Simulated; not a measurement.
# Spin waves in FeO

Wuestite (FeO, space group Fm3̄m, No. 225), a = 4.311 Å. Magnons computed with PBEsol with a Hubbard term (U − J = 4.5 eV on Fe, a chosen value on which the result depends), from exchange couplings between the atomic moments.

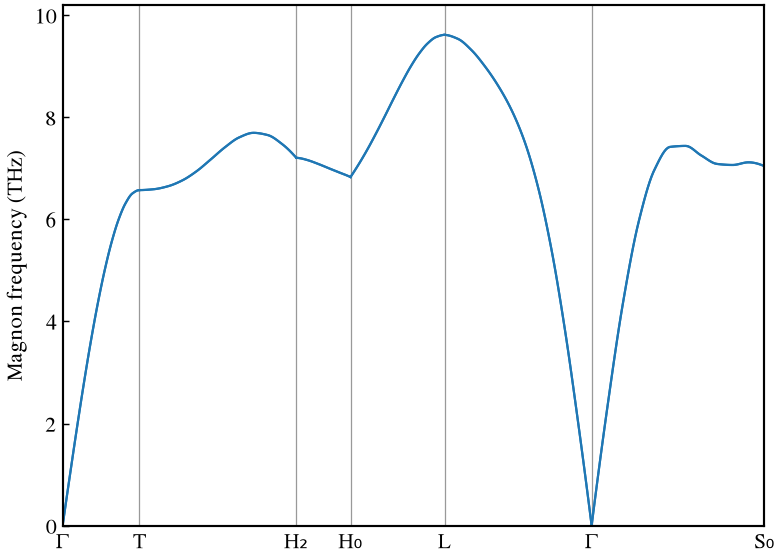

The order computed is antiferromagnetic, with moments of 3.42 μB on Fe. It is the lowest of the few orders that were tried for this material, which needn't be the order found in nature. Two branches, one for each magnetic atom of the cell and coinciding, reach up to 9.62 THz, at L. From Γ towards T the energy starts out roughly in proportion to the wavevector, as it should in an antiferromagnet. The path runs in the Brillouin zone of the magnetic cell, which is smaller than that of the crystal. Spin–orbit coupling, which would open a small gap at Γ, is left out.

Measured cost: 26 min on 4 threads of Arm Neoverse V1, shared host (SCF, exchange couplings and bands, from a saved state, PBEsol+U, spin-polarised, FeO, 4 atoms, k-mesh 12×12×6, cutoff 420 eV). The earlier runs whose files it reads are not counted.
